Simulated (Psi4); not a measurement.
# CHCl2F (SMILES FC(Cl)Cl) at TPSSh/def2-SVPD

Aim: the vertical singlet–triplet gap of CHCl2F at TPSSh/def2-SVPD, from 2 runs. 

The results are computed with Psi4 1.11.

1 further run of the same task is left out (set aside as unsound or not needed).

**What was measured.**

NIST CCCBDB quotes, for the gas: dipole moment 1.29 D.

The results are compared with them further down.

## (1) The molecule

CHCl2F has 5 atoms, charge 0, and is taken as a singlet. SMILES: `FC(Cl)Cl`. Geometry: relaxed at PBE0-D4/def2-TZVP.

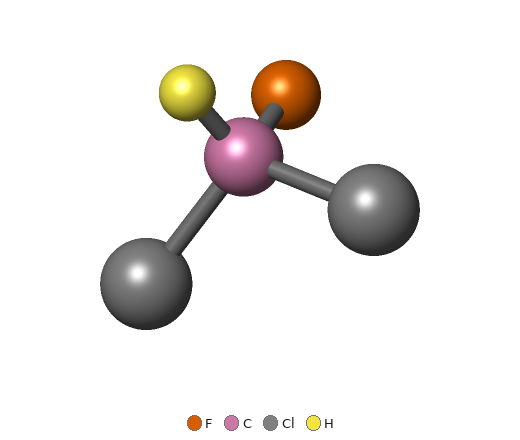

The structure, seen from a chosen angle (fluorine orange, carbon pink, chlorine grey, hydrogen yellow).

## (2) A single-point energy at TPSSh/def2-SVPD

File chcl2f.dat:

```
memory 1600 MB

molecule {
  F     -0.590600     0.132500     1.230400
  C      0.006400     0.099400     0.030700
  Cl     1.459900    -0.886800     0.126900
  Cl    -1.120400    -0.525200    -1.167100
  H      0.294600     1.106400    -0.262500
  symmetry c1
  no_reorient
  no_com
}

set {
  basis def2-SVPD
  puream true
  e_convergence 1e-09
  d_convergence 1e-08
  scf_type pk
  dft_radial_points 99
  dft_spherical_points 590
}

result, w = energy("tpssh", return_wfn=True)
```

Launch:

```bash
$ psi4 -n 1 chcl2f.dat chcl2f.out
```

chcl2f.out:

```text
[...]
  Running in c1 symmetry.
[...]
  Nuclear repulsion =  211.954260524294256
[...]
  Multiplicity = 1
[...]
  Nalpha       = 25
  Nbeta        = 25
[...]
    Number of basis functions: 105
[...]
   @RKS iter   1: -1058.55272077890891    3.09738e-02   3.04982e-03 ADIIS/DIIS
[...]
   @RKS iter  11: -1058.59413606263593   -1.59162e-12   2.38529e-09 DIIS
[...]
    Orbital Energies [Eh]
    ---------------------
    Doubly Occupied:
       1A   -101.394443     2A   -101.394390     3A    -24.664693
       4A    -10.338569     5A     -9.417919     6A     -9.417889
       7A     -7.174234     8A     -7.174220     9A     -7.163128
      10A     -7.163126    11A     -7.162922    12A     -7.162906
      13A     -1.233122    14A     -0.899334    15A     -0.833523
      16A     -0.663626    17A     -0.560418    18A     -0.522629
      19A     -0.515053    20A     -0.406014    21A     -0.403314
      22A     -0.351011    23A     -0.329628    24A     -0.326808
      25A     -0.314249
[...]
  @RKS Final Energy: -1058.59413606263593
   => Energetics <=
    Nuclear Repulsion Energy =            211.9542605242942557
    One-Electron Energy =               -1882.3963274836464734
    Two-Electron Energy =                 677.5106221001749418
    DFT Exchange-Correlation Energy =     -65.6626912034586923
    Empirical Dispersion Energy =           0.0000000000000000
    VV10 Nonlocal Energy =                  0.0000000000000000
    Total Energy =                      -1058.5941360626359256
[...]
 Multipole Moments:
 ------------------------------------------------------------------------------------
     Multipole            Electronic (a.u.)      Nuclear  (a.u.)        Total (a.u.)
 ------------------------------------------------------------------------------------
 L = 1.  Multiply by 2.5417464519 to convert [e a0] to [Debye]
 Dipole X            :         -1.3401861            1.4911829            0.1509968
 Dipole Y            :         40.3303913          -39.8896619            0.4407294
 Dipole Z            :         12.4607445          -12.6386773           -0.1779328
 Magnitude           :                                                    0.4987008
[...]
```

It took 48 s on 1 thread of Intel Xeon Platinum 8259CL at 2.50GHz (Skylake/Cascade Lake), shared host; peak memory 0.66 GiB.

## (3) The triplet at the same level

File job.py:

```python
import psi4

psi4.set_memory('1600 MB')
psi4.set_num_threads(1)
psi4.set_output_file('chcl2f.out', False)

mol = psi4.geometry("""
0 3
F     -0.590600     0.132500     1.230400
C      0.006400     0.099400     0.030700
Cl     1.459900    -0.886800     0.126900
Cl    -1.120400    -0.525200    -1.167100
H      0.294600     1.106400    -0.262500
symmetry c1
""")

options = {'basis': 'def2-SVPD', 'reference': 'uks', 'puream': True, 'e_convergence': 1e-09, 'd_convergence': 1e-08, 'scf_type': 'pk', 'dft_radial_points': 99, 'dft_spherical_points': 590, 'maxiter': 100}
psi4.set_options(options)

E, wfn = psi4.energy('tpssh', return_wfn=True)
psi4.oeprop(wfn, 'MULLIKEN_CHARGES', 'WIBERG_LOWDIN_INDICES', 'DIPOLE', title='TPSSH')
print(f'tpssh energy: {E:.10f} Eh')
```

Launch:

```bash
$ python job.py
```

chcl2f.out:

```text
[...]
  Running in c1 symmetry.
[...]
  Nuclear repulsion =  211.954260524294256
[...]
  Multiplicity = 3
[...]
  Nalpha       = 26
  Nbeta        = 24
[...]
    Number of basis functions: 105
[...]
   @UKS iter   1: -1058.28648916438851    2.97205e-01   3.68844e-03 ADIIS/DIIS
[...]
   @UKS iter  17: -1058.35800767322576   -7.04858e-12   9.90007e-09 DIIS
[...]
   @S^2 Observed:                2.005294630E+00
[...]
    Orbital Energies [Eh]
    ---------------------
    Alpha Occupied:
       1A   -101.433495     2A   -101.433442     3A    -24.655731
       4A    -10.264580     5A     -9.452988     6A     -9.452959
       7A     -7.209854     8A     -7.209851     9A     -7.203729
      10A     -7.203720    11A     -7.196056    12A     -7.196049
      13A     -1.222904    14A     -0.918737    15A     -0.863861
      16A     -0.665693    17A     -0.547636    18A     -0.532420
      19A     -0.517913    20A     -0.420501    21A     -0.408069
      22A     -0.379878    23A     -0.369760    24A     -0.352200
      25A     -0.345468    26A     -0.088233
    Alpha Virtual:
[...]
  @UKS Final Energy: -1058.35800767322576
   => Energetics <=
    Nuclear Repulsion Energy =            211.9542605242942557
    One-Electron Energy =               -1881.5735476566651414
    Two-Electron Energy =                 676.9236455259452896
    DFT Exchange-Correlation Energy =     -65.6623660668003311
    Empirical Dispersion Energy =           0.0000000000000000
    VV10 Nonlocal Energy =                  0.0000000000000000
    Total Energy =                      -1058.3580076732257567
[...]
 Multipole Moments:
 ------------------------------------------------------------------------------------
     Multipole            Electronic (a.u.)      Nuclear  (a.u.)        Total (a.u.)
 ------------------------------------------------------------------------------------
 L = 1.  Multiply by 2.5417464519 to convert [e a0] to [Debye]
 Dipole X            :         -0.4104821            0.5410048            0.1305227
 Dipole Y            :         -0.9881358            1.4021284            0.4139925
 Dipole Z            :          0.5423811           -0.6868901           -0.1445090
 Magnitude           :                                                    0.4575028
[...]
  Mulliken Charges: (a.u.)
   Center  Symbol    Alpha    Beta     Spin     Total
       1     F     4.66252  4.68838 -0.02586 -0.35089
       2     C     2.85696  2.38599  0.47097  0.75705
       3    CL     9.04327  8.24507  0.79821 -0.28834
       4    CL     9.04332  8.24501  0.79830 -0.28833
       5     H     0.39394  0.43555 -0.04161  0.17051
   Total alpha = 26.00000, Total beta = 24.00000, Total charge = -0.00000
  Wiberg Bond Indices using Orthogonal Lowdin Orbitals:
  Total Bond Index:
[...]
```

Standard output:

```text
tpssh energy: -1058.3580076732 Eh
```

Wall time 2.2 min (1 thread of Intel Xeon Platinum 8259CL at 2.50GHz (Skylake/Cascade Lake), shared host); peak memory 0.66 GiB.

## (4) Outcome

At TPSSh/def2-SVPD:

```
                                        quantity           value
                           singlet: total energy  -1058.59414 Eh
                          singlet: dipole moment          1.27 D
                            singlet: HOMO energy        -8.55 eV
                            singlet: LUMO energy        -1.03 eV
                          singlet: HOMO–LUMO gap         7.52 eV
                           triplet: total energy  -1058.35801 Eh
                          triplet: dipole moment          1.16 D
     triplet: HOMO energy (highest over α and β)        -2.40 eV
                                   triplet: ⟨S²⟩           2.005
vertical energy of the triplet above the singlet        6.425 eV
```

**Reading.** At this shape the triplet lies 6.43 eV (148 kcal/mol) above the singlet. At TPSSh/def2-SVPD: The measured dipole moment is 1.29 D (NIST CCCBDB); the computed value is 0.02 D (1.7 %) too low.
